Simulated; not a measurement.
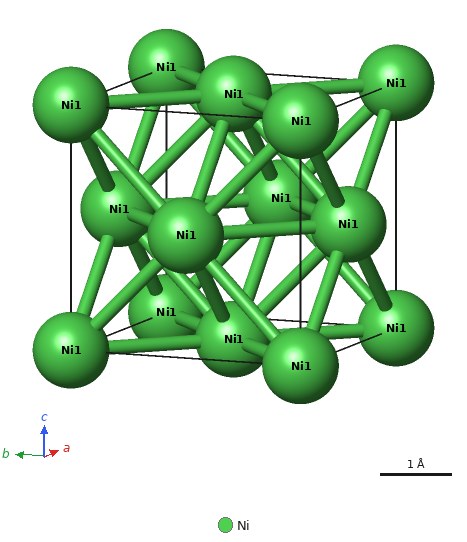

**Figure 1.** The structure (ball-and-stick view of the cell 4 times as large as that of the calculation, set on its symmetry axes, seen at an oblique angle; atoms are numbered from 1 in the order of the input). Near neighbours in the crystal (not all of them lie inside the picture): Ni has 12 Ni at 2.49 Å.

Single-point calculation, with input and output: Ni

The run: single-point calculation of Ni (Fm-3m, 1 atom in the cell). Method and program: DFT, PBE, plane waves, PAW, spin-polarised.

The structure derives from a Materials Project entry. Figures and captions count atoms from 1; the log counts them from 0 in places.

**Input**
```yaml
crystal:
  lattice:
    - [0.0, 1.7592398735, 1.7592398735]
    - [1.7592398735, 0.0, 1.7592398735]
    - [1.7592398735, 1.7592398735, 0.0]
  atoms:
    - { symbol: Ni, position: [0.0, 0.0, 0.0], spin: 0.84 }
basis:
  ecutwfc: "14.7 Ry"
kpoints:
  mp_grid: { grid: [20, 20, 20] }
hamiltonian:
  xc: pbe
scf:
  occupations: { method: gaussian, width: 0.1 }
output:
  forces: true
  eigenvalues: true
  stress: true
magnetization:
  spin_polarized: true
```

Launch command:
```bash
dft run input.yaml --threads 4 --pin off --max-ram 8192MiB --backend cpu --events-out ev --progress --plain --runs-dir out
```

**Output**
```
Warning: basis.ecutwfc = 200.00368890801178 eV is below the records' recommended 420 eV, and the density's cutoff is lower with it unless basis.ecutrho_ratio is high enough to keep the records' density cutoff: compare with a run at a higher cutoff
Engine: dft, x86_64-unknown-linux-gnu
Pseudopotentials: kind: paw
Pseudopotential: Ni, paw, valence charge 18, recommended cutoff 420 eV (normal), Ni.paw
Functional definition: PBE
  parameter kappa = 0.804
  parameter beta = 0.06672455060314922
  exchange = pbe_x(kappa = kappa, mu = beta*pi^2/3)
  correlation = pbe_c(beta = beta)
Crystal: 1 atoms, lattice volume = 10.889 Å³
Basis set: ecut = 200.00368890801178 eV, 65 PW (Γ), exchange–correlation on 24×24×24 points (8 copies of the dense FFT grid, shifted against one another)
Bands: 14, of which v1, the nominal top of the filled ones, is band 9 counted from 1 (8 counted from 0)
Symmetry: 48 space group operations
Space group: Fm-3m (ITA 225), of the structure as read, at distance tolerance 2.2e-5 Å
Magnetic group: BNS 225.116 (UNI 1618), of the structure as read, at distance tolerance 2.2e-5 Å
k-points: 256 of 8000
Non-local potential: Ni, projectors of the file, l = 0: 3, l = 1: 2, l = 2: 3, l = 3: 1
PAW form: soft (Blöchl's): semilocal exchange-correlation on the pseudo side does not see the compensation charge
PAW one-centre angular grid: Ni, 590 points (default); XC on 64 Gauss nodes
Initial density: superposition of atomic densities (chi_scale 0.1, normalization cell)
Starting moments: Σ|m| = 0.84 μB on 1 of 1 site
Initial wavefunctions: pseudopotential atomic-orbital guess
Functional: x = pbe(κ = 0.804, μ = 0.2195149727645171), c = pbe(β = 0.06672455060314922)
SCF iter   1: F=—  HF=-5826.797497 eV  |F-HF|=—  |Δ(HF+E_count)|=         —  Δρ=2.55e-1 (↑1.81e-1 ↓2.55e-1)  dr2=9.60e0  dr2_m=1.51e-1  M=0.976 μB ∫|m|=1.038 μB  β_m=0.30  ethr=3.10e-3  ⟨swp⟩=3.8  Hψ=33546  notcnv=0
Mixer restart at iter 1: flushing history
preconditioner: auto → none  [metal: Δε(μ)=0.005 eV  Ē_g=15.201 eV  σ=0.100 eV  W_gap=0.03  n_scr=0 (ndim 8)  ℏωp=35.6 eV  f_vac=0.001  D(μ)=2.09/eV (n_scr^D=26)]
SCF iter   2: F=—  HF=-5821.961542 eV  |F-HF|=—  |Δ(HF+E_count)|=    4.84e0  Δρ=1.25e-1 (↑1.02e-1 ↓1.25e-1)  dr2=3.79e0  dr2_m=1.91e-2  M=0.742 μB ∫|m|=0.773 μB  β_m=0.26  ethr=3.10e-3  ⟨swp⟩=2.0  Hψ=18210  notcnv=0  defer=249
SCF iter   3: F=—  HF=-5822.531838 eV  |F-HF|=—  |Δ(HF+E_count)|=   5.70e-1  Δρ=5.32e-2 (↑4.52e-2 ↓5.32e-2)  dr2=7.99e-1  dr2_m=4.55e-3  M=0.762 μB ∫|m|=0.802 μB  β_m=0.30  ethr=3.10e-3  ⟨swp⟩=2.1  Hψ=13501  notcnv=0  defer=285
SCF iter   4: F=—  HF=-5823.805414 eV  |F-HF|=—  |Δ(HF+E_count)|=    1.27e0  Δρ=1.42e-2 (↑1.42e-2 ↓1.30e-2)  dr2=3.20e-2  dr2_m=3.37e-3  M=0.719 μB ∫|m|=0.767 μB  β_m=0.82  ethr=3.10e-3  ⟨swp⟩=2.4  Hψ=12110  notcnv=0  defer=286
SCF iter   5: F=—  HF=-5824.495145 eV  |F-HF|=—  |Δ(HF+E_count)|=   6.90e-1  Δρ=2.50e-2 (↑6.75e-3 ↓2.50e-2)  dr2=2.43e-2  dr2_m=2.39e-2  M=0.557 μB ∫|m|=0.609 μB  β_m=0.91  ethr=1.78e-4  ⟨swp⟩=2.2  Hψ=14351  notcnv=0  defer=289
SCF iter   6: F=—  HF=-5824.506785 eV  |F-HF|=—  |Δ(HF+E_count)|=   1.16e-2  Δρ=1.33e-2 (↑5.01e-3 ↓1.33e-2)  dr2=2.09e-2  dr2_m=1.90e-3  M=0.550 μB ∫|m|=0.600 μB  β_m=0.95  ethr=1.35e-4  ⟨swp⟩=1.0  Hψ=7593  notcnv=0  defer=288
SCF iter   7: F=—  HF=-5824.504390 eV  |F-HF|=—  |Δ(HF+E_count)|=   2.39e-3  Δρ=3.65e-4 (↑1.70e-4 ↓3.65e-4)  dr2=2.78e-6  dr2_m=4.85e-6  M=0.549 μB ∫|m|=0.599 μB  β_m=0.98  ethr=1.16e-4  ⟨swp⟩=2.3  Hψ=9393  notcnv=0  defer=288
SCF iter   8: F=—  HF=-5824.504314 eV  |F-HF|=—  |Δ(HF+E_count)|=   7.58e-5  Δρ=1.25e-4 (↑8.08e-5 ↓1.25e-4)  dr2=1.59e-6  dr2_m=3.52e-7  M=0.549 μB ∫|m|=0.599 μB  β_m=0.99  ethr=1.54e-8  ⟨swp⟩=2.2  Hψ=10970  notcnv=0  defer=288
SCF iter   9: F=—  HF=-5824.504314 eV  |F-HF|=—  |Δ(HF+E_count)|=   4.56e-8  Δρ=3.59e-5 (↑8.80e-6 ↓3.59e-5)  dr2=8.29e-8  dr2_m=2.20e-8  M=0.549 μB ∫|m|=0.599 μB  β_m=0.99  ethr=8.82e-9  ⟨swp⟩=2.4  Hψ=9370  notcnv=0  defer=288
SCF iter  10: F=—  HF=-5824.504314 eV  |F-HF|=—  |Δ(HF+E_count)|=   1.09e-8  Δρ=6.07e-6 (↑1.40e-6 ↓6.07e-6)  dr2=2.48e-9  dr2_m=8.36e-10  M=0.549 μB ∫|m|=0.599 μB  β_m=1.00  ethr=4.61e-10  ⟨swp⟩=1.5  Hψ=7931  notcnv=0  defer=288
SCF iter  11: F=-5824.504314 eV  HF=-5824.504314 eV  |F-HF|=9.09e-13  |Δ(HF+E_count)|=  5.05e-10  Δρ=4.35e-7 (↑4.35e-7 ↓2.04e-7)  dr2=8.67e-12  dr2_m=7.45e-12  M=0.549 μB ∫|m|=0.599 μB  ethr=1.38e-11  ⟨swp⟩=2.7  Hψ=21733  notcnv=0
SCF 1 converged in 11 iterations: F = -5824.504314 eV  dr2 = 8.67e-12
  greatest PAW one-centre occupation: 1.040 electrons in one spin orbital (limit 2), on the Ni atom at site 0 (counted from 0), in its partial waves of l = 1
```

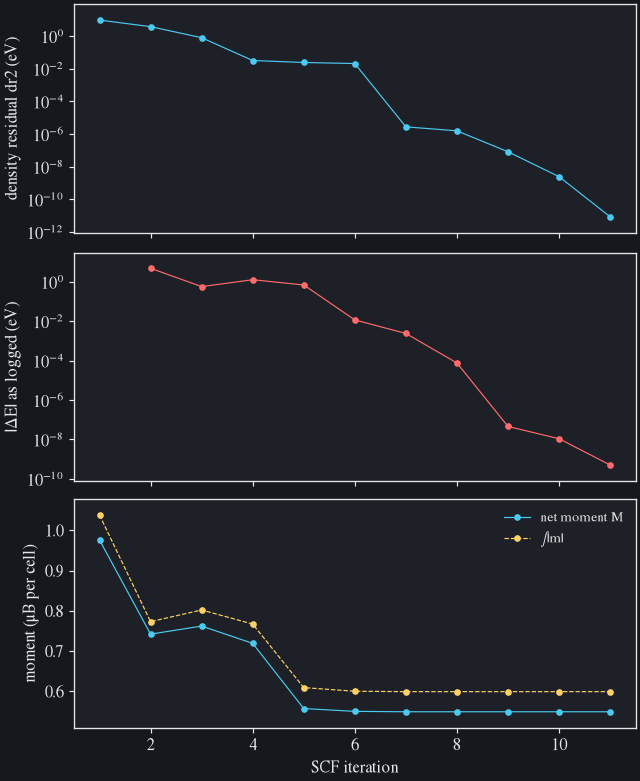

**Figure 2.** Convergence of the self-consistent field: density residual dr2, size of the energy change and magnetic moment against the SCF iteration. The residual falls at every step. The net moment goes from 1.0 to 0.5 μB per cell.

```
SCF converged after 11 iterations
Magnetization: 0.5486 μB (9.2743 up, 8.7257 down)
Absolute magnetization: 0.5994 μB (∫|ρ↑−ρ↓|, with the PAW one-centre terms)
Spin contamination: 0.0034 ħ² per cell (⟨S²⟩ above its minimum at these occupations)
Per-site moments (μB) at R_I (Å): [(0.5714335603235131, 1.0262756165356317)]
Free energy (F): -5824.504314 eV
Harris-Foulkes:  -5824.504314 eV  (|F-HF|=9.09e-13)
Internal energy: -5824.492851 eV  (E = F + TS)
E sigma→0 (E₀):  -5824.498582 eV
Entropy (-TS):   -0.011463 eV (-11.463 meV/atom)
Fermi energy:    16.840345 eV
--- Per-component energies (eV) ---
  E_band       = -307.779842
  E_kinetic    = 319.152069
  E_local      = -3471.063989  (includes V_loc(G=0)·N_el)
  E_nonlocal   = 676.436368
  E_hartree    = 1458.914267
  E_xc         = -87.874396
  E_vxc        = -113.215077  (∫ρ·V_xc dr)
  E_paw        = -1680.356799  (= ΣΔE_a)
  E_vpaw       = -636.968323  (= ΣTr[D̂ρ^β])
  E_aug_tail   = 0.050799  (compensation charges beyond the density's cutoff)
  E_ewald      = -3039.751170
  E_smearing   = -0.011463  (= −TS)
  E_closure    = 0.000000  (closes the sum)
  Σ components = -5824.504314   (vs F -5824.504314, Δ=0.00e0)
--- Forces (eV/Å), atoms counted from 1 ---
  atom   1  Ni    -0.00000000    -0.00000000    -0.00000000
  max |Σ_I F_I| component: 1.75e-32 eV/Å
--- Stress (GPa, compression-positive) ---
      -50.874220       0.000000      -0.000000
        0.000000     -50.874220       0.000000
        0.000000      -0.000000     -50.874220
  P = ⅓ Tr σ = -50.8742 GPa (-508.742 kbar)
--- Band table (eV; the first three rows and the last of 512) ---
  k-point 0 ↑: bands = ["-88.2618", "-47.5638", "-47.5638", "-47.5638", "9.0677", "15.6686", "15.6686", "15.6686", "15.7005", "15.7005", "41.8865", "46.3595", "46.3595", "46.3595"]
  k-point 1 ↑: bands = ["-88.2563", "-47.5551", "-47.5551", "-47.5482", "9.1654", "15.6554", "15.6763", "15.6763", "15.7204", "15.7204", "41.5678", "44.8753", "46.0461", "46.0461"]
  k-point 2 ↑: bands = ["-88.2123", "-47.3863", "-47.3863", "-47.3270", "9.4689", "15.6202", "15.7583", "15.7583", "16.3474", "16.3474", "40.2827", "43.4670", "45.6546", "45.6546"]
  k-point 255 ↓: bands = ["-87.4914", "-47.0083", "-47.0083", "-46.8659", "15.0185", "15.1727", "15.1727", "16.8571", "16.8897", "26.1814", "26.1814", "28.1494", "29.3208", "48.6140"]
```

**Summary**

```tsv
quantity	value
outcome	converged
space group (tolerance 0.01 Å)	Fm-3m (225)
electrons treated	18
free energy	−5824.5043 eV
Fermi energy	16.840 eV
gap on the k-point mesh	none (metallic)
net moment of the cell	0.55 μB
integrated absolute moment	0.60 μB
pressure	−50.87 GPa
largest force (length of the vector)	under 0.001 eV/Å
hardware	4 threads of AMD EPYC (Zen 3), 189 GiB of memory available, shared host
wall time	12 s (CPU time 14 s)
peak memory	0.31 GiB
```

**Remarks**

Settings chosen away from the usual ones: basis.ecutwfc set to 14.7 Ry (from 420). These settings are looser than, or depart from, a standard set-up, so the numbers are not reference values for this system. Warnings of the run: the cutoff is below the recommended one.
